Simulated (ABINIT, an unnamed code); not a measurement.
# Quasiparticle gap of Al3BC (P6_3/mmc) in ABINIT, part 3 of 3

Wanted: ground state, empty states, screening and self-energy for Al3BC (P6_3/mmc).

ABINIT 10.8.3; PBEsol and many-body steps on it, plane waves. Known limits of the many-body steps: not at the basis limit; coarse k mesh.

So far. Step 4 (Empty states on the mesh, 3×3×1 mesh, 231 bands): On this mesh the gap is 1.055 eV. The earlier step found 0.371 eV, so this mesh misses an edge. Step 5 (Screening, 3×3×1 mesh, 211 bands, screening to 176.9 eV): Local fields lower ε∞ by 10 %. On a Γ-centred mesh this coarse the value itself is usually too large, while a short band sum pulls it down.

### 6. Self-energy, 3×3×1 mesh, 211 bands, screening to 176.9 eV

The self-energy is evaluated for the states that the input lists, and the levels follow from it, in one-shot runs by the linearised quasiparticle equation.

This step: G0W0 on PBEsol, plane waves, norm-conserving pseudopotentials.

run.abi

```
acell 3*1.0 Angstrom
rprim 
  3.481176662135 0.000000000017 0.000000000000
  -1.740588331082 3.014787424462 0.000000000000
  0.000000000000 0.000000000000 11.468372060000
ntypat 3
znucl 13 5 6
natom 10
typat 1 1 1 1 1 1 2 2 3 3
xred 
  0.666666666667 0.333333333333 0.924244960000
  0.333333333333 0.666666666667 0.075755040000
  0.333333333333 0.666666666667 0.424244960000
  0.666666666667 0.333333333333 0.575755040000
  0.000000000000 0.000000000000 0.750000000000
  0.000000000000 0.000000000000 0.250000000000
  0.000000000000 0.000000000000 0.000000000000
  0.000000000000 0.000000000000 0.500000000000
  0.333333333333 0.666666666667 0.250000000000
  0.666666666667 0.333333333333 0.750000000000
pp_dirpath "pseudos"
pseudos "Al.upf, B.upf, C.upf"
ecut 37
ngkpt 3 3 1
nshiftk 1
shiftk 0 0 0
kptopt 1
chksymbreak 0
istwfk *1
occopt 1
irdwfk 1
optdriver 4
nband 211
gwcalctyp 0
ecutsigx 37
symsigma 1
nkptgw 2
kptgw 
  0.0000000000 0.0000000000 0.0000000000
  0.3333333333 0.0000000000 0.0000000000
bdgw 
  15 18
  15 18
ecuteps 6.5
irdscr 1
ppmodel 1
indata_prefix "in"
outdata_prefix "out"
tmpdata_prefix "tmp"
```

Started as:

```
OMP_NUM_THREADS=1 mpirun -n 4 abinit run.abi > log
```

Numbers of over 12 decimals in the logs are rounded to 6 here.

The program printed:

```text
.Version 10.8.3 of ABINIT. v10.8.2 released Aug 2026.

 Symmetries : space group P6_3/m m c (#194); Bravais hP (primitive hexag.)
[... echo of the input left out ...]
== DATASET  1 ==================================================================
-   mpi_nproc: 4, omp_nthreads: 1 (-1 if OMP is not activated)

--- !DatasetInfo
iteration_state: {dtset: 1, }
dimensions: {natom: 10, nkpt: 3, mband: 211, nsppol: 1, nspinor: 1, nspden: 1, mpw: 8811, }
cutoff_energies: {ecut:  37.0, pawecutdg:  -1.0, }
electrons: {nelect:   3.20000000E+01, charge:   0.00000000E+00, occopt:   1.00000000E+00, tsmear:   1.00000000E-02, }

 SIGMA: Calculation of the GW corrections

 Based on a program developped by R.W. Godby, V. Olevano, G. Onida, and L. Reining.
 Incorporated in ABINIT by V. Olevano, G.-M. Rignanese, and M. Torrent.
.Using double precision arithmetic ; gwpc =  8

[... cell and pseudopotentials left out ...]
--------------------------------------------------------------------------------

 ==== K-mesh for the wavefunctions ====
 Number of points in the irreducible wedge :     3
[... list of points left out ...]
 Together with 24 symmetry operations and time-reversal symmetry
 yields     9 points in the full Brillouin Zone.

 ==== Q-mesh for screening function ====
 Number of points in the irreducible wedge :     3
[... list of points left out ...]
 Together with 24 symmetry operations and time-reversal symmetry
 yields     9 points in the full Brillouin Zone.

 vcoul_init : cutoff-mode = AUXILIARY_FUNCTION
 q-points for optical limit:   1
     1)      0.000010    0.000020    0.000030
 setmesh: FFT mesh size selected  =    32x   32x  120
          total number of points  =       122880

 Number of electrons calculated from density =   32.0000; Expected =   32.0000
 average of density, n =  0.039398
 r_s =    1.8231
 omega_plasma =   19.1465 [eV]

 === KS Band Gaps ===
  >>>> For spin  1
   Minimum direct gap =   1.6099 [eV], located at k-point      :   0.0000  0.0000  0.0000
   Fundamental gap    =   1.0547 [eV], Top of valence bands at :   0.0000  0.0000  0.0000
                                       Bottom of conduction at :   0.3333  0.0000  0.0000
 SIGMA fundamental parameters:
 PLASMON POLE MODEL  1
 number of plane-waves for SigmaX                 8657
 number of plane-waves for SigmaC and W            637
 number of plane-waves for wavefunctions          8657
 number of bands                                   211
 number of independent spin polarizations            1
 number of spinorial components                      1
 number of k-points in IBZ                           3
 number of q-points in IBZ                           3
 number of symmetry operations                      24
 number of k-points in BZ                            9
 number of q-points in BZ                            9
 number of frequencies for dSigma/dE                 9
 frequency step for dSigma/dE [eV]                0.25
 number of omega for Sigma on real axis              0
 max omega for Sigma on real axis  [eV]           0.00
 zcut for avoiding poles [eV]                     0.10

 EPSILON^-1 parameters (SCR file):
 dimension of the eps^-1 matrix on file            637
 dimension of the eps^-1 matrix used               637
 number of plane-waves for wavefunctions          8657
 number of bands                                   211
 number of q-points in IBZ                           3
 number of frequencies                               2
 number of real frequencies                          1
 number of imag frequencies                          1

 matrix elements of self-energy operator (all in [eV])

 Perturbative Calculation

--- !SelfEnergy_ee
iteration_state: {dtset: 1, }
kpoint     : [   0.000,    0.000,    0.000, ]
spin       : 1
KS_gap     :    1.610
QP_gap     :    2.108
Delta_QP_KS:    0.498
data: !SigmaeeData |
     Band     E0 <VxcDFT>   SigX SigC(E0)      Z dSigC/dE  Sig(E)    E-E0       E
       15   7.988 -12.145 -14.221   1.741   0.771  -0.298 -12.403  -0.258   7.729
       16   7.988 -12.145 -14.221   1.741   0.771  -0.298 -12.403  -0.258   7.729
       17   9.598 -11.093  -6.567  -4.220   0.782  -0.279 -10.853   0.240   9.837
       18  11.460 -10.660  -5.447  -4.839   0.780  -0.282 -10.368   0.292  11.752

--- !SelfEnergy_ee
iteration_state: {dtset: 1, }
kpoint     : [   0.333,    0.000,    0.000, ]
spin       : 1
KS_gap     :    2.266
QP_gap     :    2.764
Delta_QP_KS:    0.498
data: !SigmaeeData |
     Band     E0 <VxcDFT>   SigX SigC(E0)      Z dSigC/dE  Sig(E)    E-E0       E
       15   6.252 -11.848 -13.935   1.774   0.772  -0.295 -12.090  -0.242   6.010
       16   6.776 -12.244 -14.848   2.184   0.767  -0.304 -12.566  -0.321   6.455
       17   9.042  -9.659  -5.304  -4.131   0.793  -0.261  -9.481   0.177   9.220
       18   9.511  -9.906  -5.623  -4.076   0.791  -0.265  -9.742   0.164   9.675

== END DATASET(S) ==============================================================
================================================================================

 -outvars: echo values of variables after computation  --------
           etotal      0.0000000000E+00
            nband         211
             nkpt           3
          spgroup         194
 [... the other variables as echoed above ...]

 Calculation completed.
```

Hardware: 4 MPI ranks of Arm Neoverse V1, shared host.

Numbers from this step:

```
G0W0 gap on the points computed              : 1.491 eV
starting gap on the mesh                     : 1.055 eV
k of the valence top                         : 0, 0, 0
k of the conduction bottom                   : 0.3333, 0, 0
Z at the valence top                         : 0.771
Z at the conduction bottom                   : 0.793
least direct G0W0 gap on the computed points : 2.108 eV
```

The gap on the mesh goes from 1.05 eV to 1.49 eV, a correction of +0.44 eV. The start differs from the 0.37 eV found before because the two sample other k points.

Limits: finite bands, cutoff and mesh; coarse k mesh. v1 is the top filled band, c1 the lowest empty one. Levels before and after the correction, in eV, zero at the valence-band top of each column:

```csv
,conduction bottom,valence top
Kohn-Sham,1.05,0.00
G0W0,1.49,0.00
```

```csv
,level,energy (eV)
Kohn-Sham,Γ v2-v1,0.000
Kohn-Sham,Γ c1,1.610
Kohn-Sham,Γ c2,3.472
Kohn-Sham,(0.333 0 0) v2,-1.736
Kohn-Sham,(0.333 0 0) v1,-1.211
Kohn-Sham,(0.333 0 0) c1,1.055
Kohn-Sham,(0.333 0 0) c2,1.524
G0W0,Γ v2-v1,0.000
G0W0,Γ c1,2.108
G0W0,Γ c2,4.023
G0W0,(0.333 0 0) v2,-1.719
G0W0,(0.333 0 0) v1,-1.274
G0W0,(0.333 0 0) c1,1.491
G0W0,(0.333 0 0) c2,1.946
```

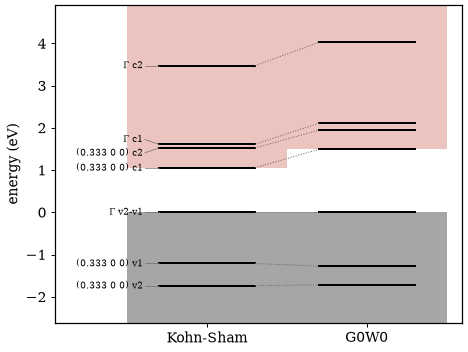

Levels before and after the correction. Shaded: valence and conduction bands.

### 8. Results

```
PBEsol gap                           : 0.37 eV, indirect
G0W0 gap on the mesh                 : 1.49 eV
G0W0 gap over the zone (rigid shift) : 0.81 eV
GW settings                          : 3×3×1 mesh, 211 bands, screening to 176.9 eV, Godby-Needs plasmon pole
known limits                         : not at the basis limit; coarse k mesh
```

In words: G0W0 moves the gap on the mesh from 1.05 eV to 1.49 eV (+0.44 eV), with Z of 0.77 and 0.79 at the edges. The mesh misses the band edges by 0.68 eV in all; a rigid shift gives 0.81 eV for the zone. Local fields lower the RPA ε∞ on this mesh from 19.81 to 17.91; a Γ-centred mesh this coarse tends to raise both, most where the direct gap is narrow, while a short band sum lowers them. Only 2 of the mesh's irreducible points were corrected, so a valley elsewhere could overtake. The dearest step here is «empty states on the mesh». Bands and cutoff are finite, so the gap is not at the basis limit. The miss can reach some tenths of an eV and take either sign; the mesh is an error of its own. In the G0W0 run levels were corrected at 2 k points alone, so a gap called «on the mesh» is the least over those, and an edge elsewhere would be missed. A denser mesh or path gives a starting gap of 0.37 eV: the GW mesh misses a band edge, so its gaps are not the fundamental one. The 3×3×1 mesh is coarse for this cell, which bears on the long-range parts of exchange and screening.

[Paths, hosts, dates, memory and timing lines, banners, echoed tables and standing remarks are left out of the program output.]

[Logs are printed without paths, hosts, clocks, repeated set-up lines and the standing remarks that a program may print on its own settings, such as how far it seeks lower states.]

[Runs of the session that timed out or met a known fault of the program may be left out.]

[Hosts, paths, dates, database ids (printed as entryN), source tags and the programs' standing remarks are cut or masked in the printed files.]

[G0W0 gaps are taken among the corrected bands and points alone; a level outside them can change the order at an edge.]

[Where the unnamed code stands beside ABINIT at settings called matched, ABINIT's density can come from a denser mesh and the files from another edition; pairs whose starting gaps differed by over 0.03 eV were left out, so agreement reads better than it is.]
